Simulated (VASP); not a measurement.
# Which magnetic order does MnSb take?, part 2 of 3

Wanted: the lowest of several collinear orders of MnSb. The start is a cell from a database of measured crystal structures.

VASP 6.6.1, plane waves and PAW; the level of theory is named at each step.

Still holding for the runs below: The magnetic state follows from one typed start and may not be the lowest. The k-mesh is coarse for a metal.

So far, largest spin moment in the PAW sphere (μB): step 2 (relax in the ferromagnetic state) 3.29. The relaxed cell has a = 4.104, c = 5.632 Å (conventional setting).

The database entry behind the starting cell differs from later determinations by our own check (a about 0.5 % long), so it need not match the best structure at ambient conditions.

### Step 3. Magnetic order, start order fm, signs ++++

This step: PBE, spin-polarised, from parallel moments; plane waves and PAW (Sb, Mn) (VASP 6.6.1).

Each run starts from other signs of the moments at the same geometry and cutoff; gentle mixing helps it keep them. Any wave vector in a name is a fraction of the reciprocal vectors of the first cell as typed.

The input, INCAR:

```
SYSTEM = MnSb
PREC = Accurate
ENCUT = 350
EDIFF = 1E-06
NELM = 150
ISMEAR = 0
SIGMA = 0.05
LREAL = .FALSE.
ALGO = Normal
GGA = PE
NBANDS = 38
ISPIN = 2
MAGMOM = 0 0 0 0 4 4 4 4
LASPH = .TRUE.
LMAXMIX = 4
LORBIT = 11
LWAVE = .FALSE.
LCHARG = .TRUE.
AMIX = 0.2
BMIX = 1E-04
AMIX_MAG = 0.8
BMIX_MAG = 1E-04
```

The input, POSCAR:

```
MnSb
1.0
    4.1036164698      0.0000000000      0.0000000000
   -2.0518082349      3.5538361103      0.0000000000
    0.0000000000      0.0000000000     11.2632885427
Sb Mn
4 4
Direct
    0.6666666667      0.3333333333      0.3750000000
    0.6666666667      0.3333333333      0.8750000000
    0.3333333333      0.6666666667      0.1250000000
    0.3333333333      0.6666666667      0.6250000000
    0.0000000000      0.0000000000      0.2500000000
    0.0000000000      0.0000000000      0.7500000000
    0.0000000000      0.0000000000      0.0000000000
    0.0000000000      0.0000000000      0.5000000000
```

The input, KPOINTS:

```
Automatic mesh
0
Gamma
5 5 2
0 0 0
```

Potentials, in the order of the species: Sb and Mn (PBE family, release 64).

Launch:

```
> mpirun -np 1 vasp_std
```

The log of the run:

```text
[... set-up lines as in an earlier step ...]
 entering main loop
       N       E                     dE             d eps       ncg     rms          rms(c)
DAV:   1     0.299986462085E+03    0.29999E+03   -0.13468E+04  1520   0.876E+02
DAV:   2    -0.288010706667E+02   -0.32879E+03   -0.31036E+03  1520   0.282E+02
DAV:   3    -0.552744343389E+02   -0.26473E+02   -0.24331E+02  2262   0.871E+01
DAV:   4    -0.563572871108E+02   -0.10829E+01   -0.10665E+01  2280   0.204E+01
DAV:   5    -0.563798011503E+02   -0.22514E-01   -0.22494E-01  2336   0.279E+00    0.196E+01
DAV:   6    -0.530873606190E+02    0.32924E+01   -0.23263E+01  2348   0.545E+01    0.128E+01
DAV:   7    -0.527505930151E+02    0.33677E+00   -0.18871E+00  2350   0.168E+01    0.871E+00
DAV:   8    -0.527471463035E+02    0.34467E-02   -0.32610E-01  2256   0.379E+00    0.621E+00
DAV:   9    -0.526975758023E+02    0.49571E-01   -0.25987E-01  2290   0.440E+00    0.311E+00
DAV:  10    -0.527088791024E+02   -0.11303E-01   -0.53431E-02  2146   0.232E+00    0.725E-01
DAV:  11    -0.527047913447E+02    0.40878E-02   -0.74255E-03  2180   0.646E-01    0.298E-01
DAV:  12    -0.527051648892E+02   -0.37354E-03   -0.13625E-03  2244   0.257E-01    0.171E-01
DAV:  13    -0.527048311076E+02    0.33378E-03   -0.85737E-04  2076   0.255E-01    0.582E-02
DAV:  14    -0.527048561542E+02   -0.25047E-04   -0.10706E-04  2148   0.830E-02    0.293E-02
DAV:  15    -0.527048568157E+02   -0.66156E-06   -0.13017E-05  2066   0.305E-02    0.145E-02
DAV:  16    -0.527048572605E+02   -0.44481E-06   -0.21608E-06  1382   0.126E-02
   1 F= -.52704857E+02 E0= -.52702944E+02  d E =-.382603E-02  mag=    13.1051
```

It took 77 s on 1 MPI rank of AMD EPYC 9R45, shared host; peak memory 0.25 GiB.

From OUTCAR (step 3):

```text
  LATTYP: Found a hexagonal cell.
 ALAT       =     4.1036164698
 C/A-ratio  =     2.7447225211

 Found     10 irreducible k-points:

   k-points           NKPTS =     10   k-points in BZ     NKDIM =     10   number of bands    NBANDS=     38

   dimension x,y,z NGX =    28 NGY =   28 NGZ =   70
   dimension x,y,z NGXF=    56 NGYF=   56 NGZF=  140

   ENCUT  =  350.0 eV  25.72 Ry    5.07 a.u.   6.26  6.26 17.18*2*pi/ulx,y,z

   NELECT =      48.0000    total number of electrons

 E-fermi :   7.3147

 spin component 1
 k-point     1 :       0.0000    0.0000    0.0000
  band No.  band energies     occupation
    ...
     23       5.5545      1.00000
     24       5.5545      1.00000
     25       6.9184      1.00000
     26       6.9184      1.00000
     27       7.0491      1.00000
     28       7.8260      0.00000
     29       7.8260      0.00000
     30       9.1781      0.00000
     31       9.1781      0.00000
     32       9.1781      0.00000
    ...

 k-point     2 :       0.2000   -0.0000    0.0000
  band No.  band energies     occupation
    ...
     25       5.8482      1.00000
     26       6.7824      1.00000
     27       6.7889      1.00000
     28       6.7889      1.00000
     29       6.8920      1.00000
     30       8.0140      0.00000
     31       8.0140      0.00000
     32       8.2522      0.00000
     33       8.4377      0.00000
     34       8.4377      0.00000
    ...

 k-point     3 :       0.4000    0.0000    0.0000
  band No.  band energies     occupation
    ...
     26       5.4645      1.00000
     27       5.4645      1.00000
     28       5.5488      1.00000
     29       6.0083      1.00000
     30       6.8660      1.00000
     31       7.6168      0.00000
     32       7.6168      0.00000
     33       8.4378      0.00000
     34       8.5430      0.00000
     35       8.5430      0.00000
    ...

 k-point     4 :       0.2000    0.2000    0.0000
  band No.  band energies     occupation
    ...
     27       6.0257      1.00000
     28       6.0257      1.00000
     29       6.4701      1.00000
     30       6.4701      1.00000
     31       6.5543      1.00000
     32       8.4904      0.00000
     33       8.5176      0.00000
     34       8.6917      0.00000
     35       9.3873      0.00000
     36       9.3873      0.00000
    ...

  Total       -0.0861453     -0.0861453     -0.0733335     -0.0000000      0.0000000      0.0000000
  in kB       -0.8402583     -0.8402583     -0.7152925     -0.0000000      0.0000000      0.0000000
  external PRESSURE =      -0.7986030 kB  Pullay stress =       0.0000000 kB

  energy-cutoff  :      350.00
  volume of cell :      164.26
      direct lattice vectors                 reciprocal lattice vectors
     4.103616470  0.000000000  0.000000000     0.243687491  0.140693038  0.000000000
    -2.051808235  3.553836110  0.000000000     0.000000000  0.281386077  0.000000000
     0.000000000  0.000000000 11.263288543     0.000000000  0.000000000  0.088784017

 POSITION                                       TOTAL-FORCE (eV/Angst)
 -----------------------------------------------------------------------------------
      2.05181      1.18461      4.22373        -0.000000      0.000000     -0.000000
      2.05181      1.18461      9.85538        -0.000000     -0.000000     -0.000000
     -0.00000      2.36922      1.40791         0.000000     -0.000000     -0.000000
     -0.00000      2.36922      7.03956         0.000000     -0.000000     -0.000000
      0.00000      0.00000      2.81582        -0.000000      0.000000      0.000000
      0.00000      0.00000      8.44747        -0.000000      0.000000      0.000000
      0.00000      0.00000      0.00000        -0.000000      0.000000     -0.000000
      0.00000      0.00000      5.63164        -0.000000      0.000000     -0.000000
 -----------------------------------------------------------------------------------
    total drift:                               -0.000000      0.000000      0.000000

  FREE ENERGIE OF THE ION-ELECTRON SYSTEM (eV)
  ---------------------------------------------------
  free  energy   TOTEN  =       -52.7048572605 eV

  energy  without entropy=      -52.7010312287  energy(sigma->0) =      -52.70294424

 total charge
# of ion       s       p       d       tot
------------------------------------------
    1        1.142   1.280   0.046   2.468
    2        1.142   1.280   0.046   2.468
    3        1.142   1.280   0.046   2.468
    4        1.142   1.280   0.046   2.468
    5        0.287   0.281   5.043   5.611
    6        0.287   0.281   5.043   5.611
    7        0.287   0.281   5.043   5.611
    8        0.287   0.281   5.043   5.611
--------------------------------------------------
tot          5.715   6.242  20.357  32.314

 magnetization (x)
# of ion       s       p       d       tot
------------------------------------------
    1        0.013  -0.140   0.007  -0.120
    2        0.013  -0.140   0.007  -0.120
    3        0.013  -0.140   0.007  -0.120
    4        0.013  -0.140   0.007  -0.120
    5        0.037   0.025   3.233   3.295
    6        0.037   0.025   3.233   3.295
    7        0.037   0.025   3.233   3.295
    8        0.037   0.025   3.233   3.295
--------------------------------------------------
tot          0.200  -0.460  12.958  12.699

[... 2 parts as in an earlier step ...]

[... 11 further parts left out ...]
```

Numbers from this step:

| Property | Result |
| --- | --- |
| electronic steps | 16 |
| free energy (TOTEN) | -52.7049 eV |
| energy at zero smearing | -52.7029 eV |
| Fermi energy | 7.315 eV |
| moment of the cell, from the last line of the log | 13.11 μB |

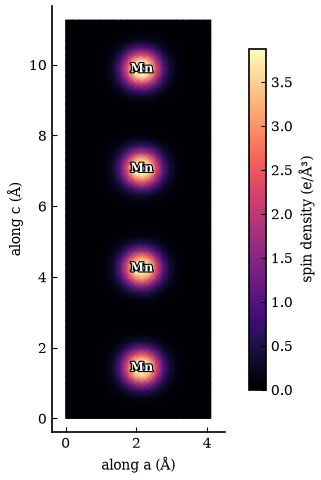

Spin density in the ac plane at fractional y = 0.000, with atoms of Mn within 0.2 Å of it. The map starts off the cell's origin, so that atoms lie inside it.

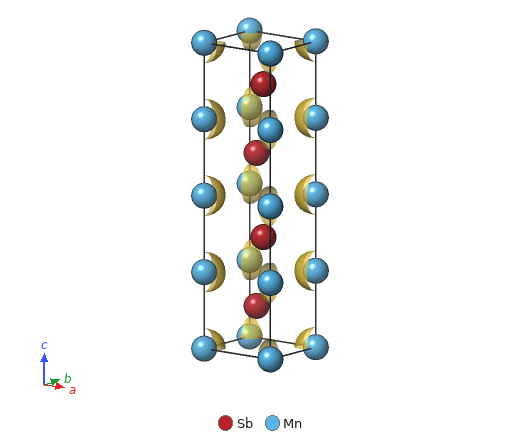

Surface of spin density = 0.43 e/Å³, which holds about 70 % of the integral of its size.

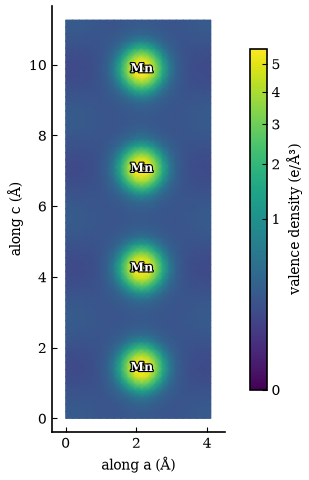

Valence density in the ac plane at fractional y = 0.000, with atoms of Mn within 0.2 Å of it. It is the smooth field of the valence electrons, not physical close to the nuclei. The map starts off the cell's origin, so that atoms lie inside it. The colour scale is stretched toward low values.

The largest moment at the end is 3.29 μB, and the moments of the cell sum to 13.11 μB.

### Step 4. Magnetic order, start order AFM 1, signs ++--

This step: PBE, spin-polarised, from moments of both signs; plane waves and PAW (Sb, Mn) (VASP 6.6.1).

Changes to INCAR since step 3:

```diff
@@ -12,3 +12,3 @@
 ISPIN = 2
-MAGMOM = 0 0 0 0 4 4 4 4
+MAGMOM = 0 0 0 0 4 4 -4 -4
 LASPH = .TRUE.
```

POSCAR is that of step 3.

KPOINTS is that of step 3.

Launch:

```
> mpirun -np 1 vasp_std
```

The log of the run:

```text
[... set-up lines as in an earlier step ...]
 entering main loop
       N       E                     dE             d eps       ncg     rms          rms(c)
DAV:   1     0.300067703435E+03    0.30007E+03   -0.13070E+04  1520   0.858E+02
DAV:   2    -0.291045686134E+02   -0.32917E+03   -0.30886E+03  1520   0.283E+02
DAV:   3    -0.553542037217E+02   -0.26250E+02   -0.24082E+02  2262   0.900E+01
DAV:   4    -0.564991553749E+02   -0.11450E+01   -0.11188E+01  2312   0.222E+01
DAV:   5    -0.565260978374E+02   -0.26942E-01   -0.26885E-01  2366   0.361E+00    0.196E+01
DAV:   6    -0.527452935176E+02    0.37808E+01   -0.22285E+01  2348   0.583E+01    0.123E+01
DAV:   7    -0.523366232350E+02    0.40867E+00   -0.22537E+00  2370   0.193E+01    0.826E+00
DAV:   8    -0.523370160651E+02   -0.39283E-03   -0.34060E-01  2244   0.321E+00    0.575E+00
DAV:   9    -0.522975053524E+02    0.39511E-01   -0.26807E-01  2466   0.589E+00    0.257E+00
DAV:  10    -0.523087852587E+02   -0.11280E-01   -0.37311E-02  2090   0.189E+00    0.984E-01
DAV:  11    -0.523015482949E+02    0.72370E-02   -0.14299E-02  2152   0.963E-01    0.281E-01
DAV:  12    -0.523018462501E+02   -0.29796E-03   -0.25918E-03  2194   0.378E-01    0.110E-01
DAV:  13    -0.523018590314E+02   -0.12781E-04   -0.46850E-04  1900   0.247E-01    0.606E-02
DAV:  14    -0.523018673820E+02   -0.83506E-05   -0.41277E-05  1984   0.522E-02    0.309E-02
DAV:  15    -0.523018703428E+02   -0.29608E-05   -0.50796E-06  1724   0.177E-02    0.205E-02
DAV:  16    -0.523018727472E+02   -0.24044E-05   -0.34042E-06  1564   0.149E-02    0.101E-02
DAV:  17    -0.523018713399E+02    0.14073E-05   -0.35139E-07  1030   0.794E-03    0.297E-03
DAV:  18    -0.523018707217E+02    0.61822E-06   -0.17103E-07   994   0.484E-03
   1 F= -.52301871E+02 E0= -.52300604E+02  d E =-.253344E-02  mag=    -0.0000
```

Elapsed: 81 s, on 1 MPI rank; peak memory 0.25 GiB.

From OUTCAR (step 4):

```text
 Found     10 irreducible k-points:

   NELECT =      48.0000    total number of electrons

 E-fermi :   7.3330

 spin component 1
 k-point     1 :       0.0000    0.0000    0.0000
  band No.  band energies     occupation
    ...
     17       5.5281      1.00000
     18       5.5281      1.00000
     19       6.4477      1.00000
     20       6.4477      1.00000
     21       6.7774      1.00000
     22       7.7150      0.00000
     23       7.7150      0.00000
     24       7.8712      0.00000
     25       7.8712      0.00000
     26       8.0148      0.00000
    ...

 k-point     2 :       0.2000   -0.0000    0.0000
  band No.  band energies     occupation
    ...
     19       5.8407      1.00000
     20       6.2014      1.00000
     21       6.4067      1.00000
     22       6.5281      1.00000
     23       7.2307      0.99810
     24       7.3658      0.17728
     25       7.8539      0.00000
     26       7.9537      0.00000
     27       8.0645      0.00000
     28       8.2934      0.00000
    ...

 k-point     3 :       0.4000    0.0000    0.0000
  band No.  band energies     occupation
    ...
     20       5.3939      1.00000
     21       5.4778      1.00000
     22       5.8568      1.00000
     23       6.9034      1.00000
     24       7.0780      1.00000
     25       7.4446      0.00080
     26       7.5511      0.00000
     27       8.0474      0.00000
     28       8.2241      0.00000
     29       8.2474      0.00000
    ...

 k-point     4 :       0.2000    0.2000    0.0000
  band No.  band energies     occupation
    ...
     20       5.5704      1.00000
     21       5.6595      1.00000
     22       6.4694      1.00000
     23       6.7786      1.00000
     24       7.0014      1.00000
     25       7.6018      0.00000
     26       7.6445      0.00000
     27       8.0432      0.00000
     28       8.0842      0.00000
     29       8.2091      0.00000
    ...

  Total       -1.7127179     -1.7127179      0.3218299     -0.0000000      0.0000000      0.0000000
  in kB      -16.7057916    -16.7057916      3.1391176     -0.0000000      0.0000000      0.0000000
  external PRESSURE =     -10.0908219 kB  Pullay stress =       0.0000000 kB

 POSITION                                       TOTAL-FORCE (eV/Angst)
 -----------------------------------------------------------------------------------
      2.05181      1.18461      4.22373         0.000000     -0.000000      0.000000
      2.05181      1.18461      9.85538         0.000000     -0.000000      0.000000
     -0.00000      2.36922      1.40791        -0.000000      0.000000      0.000000
     -0.00000      2.36922      7.03956        -0.000000     -0.000000      0.000000
      0.00000      0.00000      2.81582        -0.000000      0.000000     -0.000000
      0.00000      0.00000      8.44747        -0.000000      0.000000     -0.000000
      0.00000      0.00000      0.00000        -0.000000     -0.000000     -0.000000
      0.00000      0.00000      5.63164        -0.000000     -0.000000     -0.000000
 -----------------------------------------------------------------------------------
    total drift:                               -0.000000      0.000000      0.000000

  FREE ENERGIE OF THE ION-ELECTRON SYSTEM (eV)
  ---------------------------------------------------
  free  energy   TOTEN  =       -52.3018707217 eV

  energy  without entropy=      -52.2993372841  energy(sigma->0) =      -52.30060400

 total charge
# of ion       s       p       d       tot
------------------------------------------
    1        1.134   1.278   0.050   2.461
    2        1.134   1.278   0.050   2.461
    3        1.134   1.278   0.050   2.461
    4        1.134   1.278   0.050   2.461
    5        0.286   0.281   5.049   5.616
    6        0.286   0.281   5.049   5.616
    7        0.286   0.281   5.049   5.616
    8        0.286   0.281   5.049   5.616
--------------------------------------------------
tot          5.679   6.236  20.395  32.309

 magnetization (x)
# of ion       s       p       d       tot
------------------------------------------
    1        0.000   0.000   0.000   0.000
    2        0.000   0.000   0.000   0.000
    3        0.000   0.000   0.000   0.000
    4        0.000   0.000   0.000   0.000
    5        0.039   0.040   3.103   3.182
    6        0.039   0.040   3.103   3.182
    7       -0.039  -0.040  -3.103  -3.182
    8       -0.039  -0.040  -3.103  -3.182
--------------------------------------------------
tot         -0.000  -0.000   0.000   0.000

[... 9 parts as in an earlier step ...]

[... 4 further parts left out ...]
```

This step gave:

```
electronic steps        : 18
free energy (TOTEN)     : -52.3019 eV
energy at zero smearing : -52.3006 eV
Fermi energy            : 7.333 eV
```

Spin moment in the PAW sphere by atom:

```
atom  spin moment in the PAW sphere (μB)
 Sb1                                0.00
 Sb2                                0.00
 Sb3                                0.00
 Sb4                                0.00
 Mn5                                3.18
 Mn6                                3.18
 Mn7                               -3.18
 Mn8                               -3.18
```

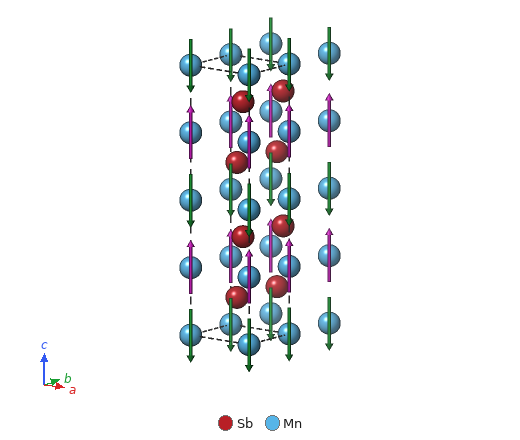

Spin moment in the PAW sphere as arrows, the longest 3.18 μB. Up and down stand for the sign. Arrows give size and sign along the axis of quantisation, drawn up and down the page. The two directions have two colours. 1×2×1 cells are drawn. Some periodic images of atoms are drawn too.

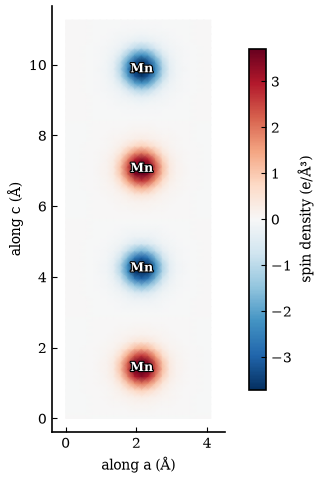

Spin density in the ac plane at fractional y = 0.000, with atoms of Mn within 0.2 Å of it. The map starts off the cell's origin, so that atoms lie inside it.

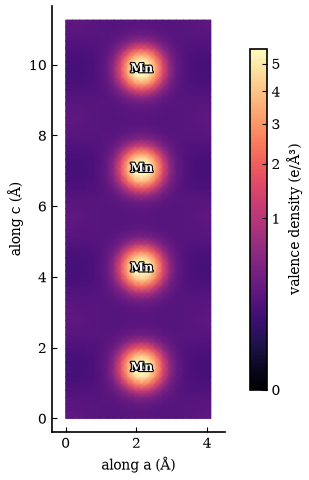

Valence density in the ac plane at fractional y = 0.000, with atoms of Mn within 0.2 Å of it. It is the smooth field of the valence electrons, not physical close to the nuclei. The map starts off the cell's origin, so that atoms lie inside it. The colour scale is stretched toward low values.

The largest moment at the end is 3.18 μB, and the moments of the cell sum to 0.00 μB.

### Step 5. Magnetic order, start order AFM 2, signs +-+-

Changes to INCAR since step 4:

```diff
@@ -12,3 +12,3 @@
 ISPIN = 2
-MAGMOM = 0 0 0 0 4 4 -4 -4
+MAGMOM = 0 0 0 0 4 -4 4 -4
 LASPH = .TRUE.
@@ -17,3 +17,3 @@
 LWAVE = .FALSE.
-LCHARG = .TRUE.
+LCHARG = .FALSE.
 AMIX = 0.2
```

POSCAR is that of step 4.

KPOINTS is that of step 4.

Launch:

```
> mpirun -np 1 vasp_std
```

The log of the run:

```text
[... set-up lines as in an earlier step ...]
 entering main loop
       N       E                     dE             d eps       ncg     rms          rms(c)
DAV:   1     0.300216079938E+03    0.30022E+03   -0.13067E+04  1520   0.858E+02
DAV:   2    -0.287217464204E+02   -0.32894E+03   -0.30766E+03  1520   0.283E+02
DAV:   3    -0.554662532837E+02   -0.26745E+02   -0.24398E+02  2226   0.904E+01
DAV:   4    -0.566009769500E+02   -0.11347E+01   -0.11182E+01  2320   0.226E+01
[...]
DAV:  16    -0.525745743774E+02   -0.43020E-05   -0.42037E-06  1600   0.198E-02    0.129E-02
DAV:  17    -0.525745760903E+02   -0.17129E-05   -0.18853E-06  1332   0.162E-02    0.490E-03
DAV:  18    -0.525745762096E+02   -0.11928E-06   -0.77142E-07  1084   0.849E-03
   1 F= -.52574576E+02 E0= -.52571590E+02  d E =-.597214E-02  mag=     0.0000
```

Elapsed: 80 s, on 1 MPI rank; peak memory 0.25 GiB.

From OUTCAR (step 5):

```text
  Total       -2.2385377     -2.2385377     -3.9720867      0.0000000      0.0000000     -0.0000000
  in kB      -21.8346190    -21.8346190    -38.7435962      0.0000000      0.0000000     -0.0000000
  external PRESSURE =     -27.4709448 kB  Pullay stress =       0.0000000 kB

 POSITION                                       TOTAL-FORCE (eV/Angst)
 -----------------------------------------------------------------------------------
      2.05181      1.18461      4.22373        -0.000000     -0.000000      0.000000
      2.05181      1.18461      9.85538        -0.000000     -0.000000      0.000000
     -0.00000      2.36922      1.40791        -0.000000      0.000000      0.000000
     -0.00000      2.36922      7.03956         0.000000      0.000000      0.000000
      0.00000      0.00000      2.81582         0.000000     -0.000000      0.025074
      0.00000      0.00000      8.44747         0.000000     -0.000000      0.025074
      0.00000      0.00000      0.00000         0.000000     -0.000000     -0.025074
      0.00000      0.00000      5.63164         0.000000     -0.000000     -0.025074
 -----------------------------------------------------------------------------------
    total drift:                                0.000000      0.000000     -0.000000

  FREE ENERGIE OF THE ION-ELECTRON SYSTEM (eV)
  ---------------------------------------------------
  free  energy   TOTEN  =       -52.5745762096 eV

  energy  without entropy=      -52.5686040686  energy(sigma->0) =      -52.57159014

 magnetization (x)
# of ion       s       p       d       tot
------------------------------------------
    1        0.000   0.000   0.000   0.000
    2        0.000   0.000   0.000   0.000
    3        0.009  -0.137   0.005  -0.122
    4       -0.009   0.137  -0.005   0.122
    5        0.040   0.033   3.025   3.097
    6       -0.040  -0.033  -3.025  -3.097
    7        0.040   0.033   3.025   3.097
    8       -0.040  -0.033  -3.025  -3.097
--------------------------------------------------
tot          0.000  -0.000  -0.000  -0.000

[... 2 parts as in an earlier step ...]

[... 1 further part left out ...]
[key lines of the parts left out:]
E-fermi :   7.3311
```

The largest moment at the end is 3.10 μB, and the moments of the cell sum to 0.00 μB.

(Part 2 of 3 ends here.)

[Lines on the potential files, build, host, timing and source positions are cut from VASP's logs without a mark.]

[Logs are printed without paths, hosts, clocks, repeated set-up lines and the standing remarks that a program may print on its own settings, such as how far it seeks lower states.]

[Hosts, paths, dates, database ids (printed as entryN), source tags and the programs' standing remarks are cut or masked in the printed files.]

[Runs that stopped without an error message from VASP are left out.]

[In band tables of VASP the shares of atoms and orbitals are scaled to a sum of 1 inside the atoms' spheres.]
